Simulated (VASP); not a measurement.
# Where the states of BaTiO₃ lie

BaTiO₃, trigonal, space group R3m (No. 160), with a = 5.696 Å and c = 7.003 Å. Computed with rev-vdW-DF2 in VASP (8 × 8 × 8 k-points). The cell was relaxed with rev-vdW-DF2. Zero is the top of the valence band.

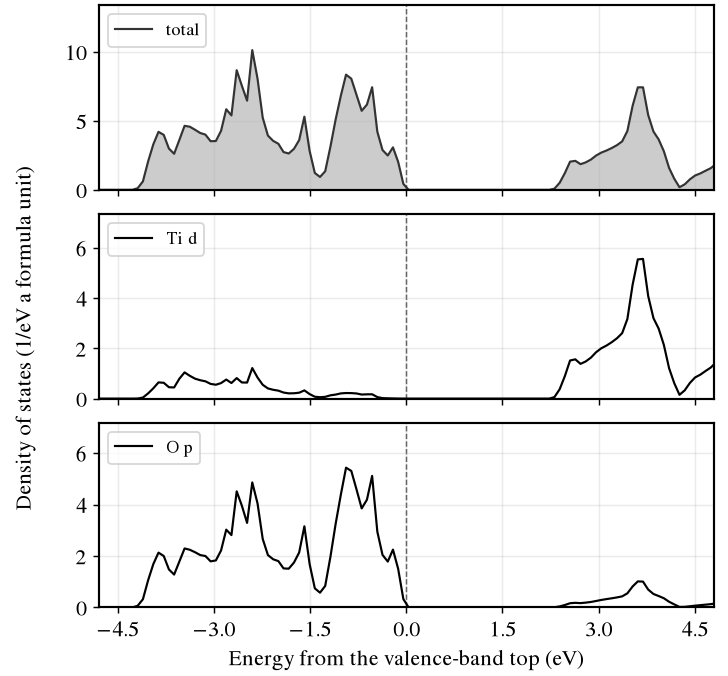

A gap of 2.30 eV parts the filled from the empty states on this mesh. From about −4.2 eV up to zero the filled states follow one another without a break and hold 18 electrons a formula unit; taken together they are mostly O p (about 55 %). The run's other 22 electrons a formula unit lie deeper. In the first eV above the gap the states are mostly Ti d (about 75 %). rev-vdW-DF2 as a rule gives too small a gap, so the measured one is probably larger. Shares are parts of the total, and like the curves by orbital they count only what lies inside spheres round the atoms. BaTiO₃ is reported in other crystal structures too.

Cost of the run (VASP, SCF and DOS, rev-vdW-DF2, BaTiO3, 5 atoms, k-mesh 8×8×8, cutoff 520 eV): 58 s of wall time on 4 MPI ranks of Intel Xeon Platinum 8488C (Sapphire Rapids), shared host.
